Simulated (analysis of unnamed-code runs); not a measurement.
# Levels of V_Sn in a monolayer of SnSe₂

A Sn vacancy (V_Sn) in a single layer of SnSe₂, cut from the P3̄m1 crystal, in a cell of 27 atoms before the defect (LDA). None of the levels drawn is filled.

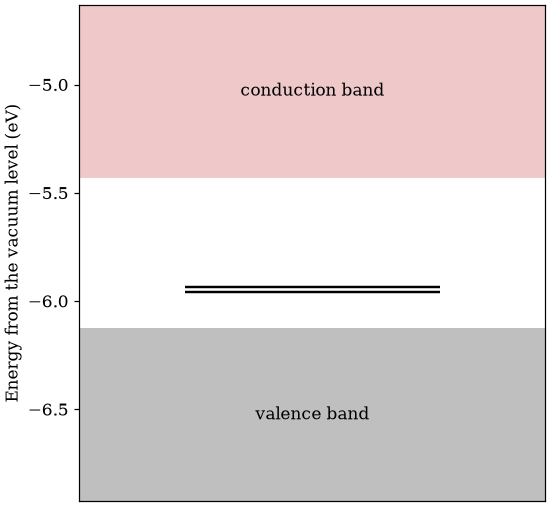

The host's gap runs from 6.13 to 5.43 eV below the vacuum, so it is 0.70 eV wide. Gaps by LDA fall short of measured ones as a rule, and spin–orbit coupling, left out here, shifts the band edges too. More than 0.15 eV from its edges the defect has no filled level, and two empty ones, 0.17 eV and 0.19 eV above the valence edge. The neutral defect costs 3.97 eV under Se-rich and 4.79 eV under Sn-rich conditions. A state with 2 μB lies only 0.10 eV higher, so which of them is lowest can hang on the functional. The layer was cut from the bulk crystal; whether it can stand alone isn't tested. These are one-particle levels of the neutral defect at the zone centre; they show where charge could go, not at which Fermi level the charge changes.

Values given without a source come from calculations.

Wall times in the study that this comes from, which may hold more runs than are used here (cutoff 420 eV), all on 4 threads of Arm Neoverse V2, shared host:

| run | level | formula | atoms | k-mesh | wall time |
| --- | --- | --- | --- | --- | --- |
| cell relaxation | LDA | SnSe2 | 3 | 10×10×1 | 12 s |
| SCF | LDA | SnSe2 | 27 | 1×1×1 | 7.3 s |
| SCF | LDA | SnSe2 | 27 | 2×2×1 | 12 s |
| relaxation of atoms | LDA | SnSe2 | 27 | 2×2×1 | 2.1 min |
| SCF and bands | LDA | SnSe2 | 3 | 6×6×1 | 6 s |
| relaxation of atoms | LDA | Sn4Se9 | 26 | 2×2×1 | 2.2 min |
| relaxation of atoms | LDA, spin-polarised | Sn4Se9 | 26 | 2×2×1 | 11 min |
| SCF | LDA | Sn4Se9 | 26 | 2×2×1 | 2.6 min |
| SCF | LDA, spin-polarised | Sn4Se9 | 26 | 2×2×1 | 9.3 min |
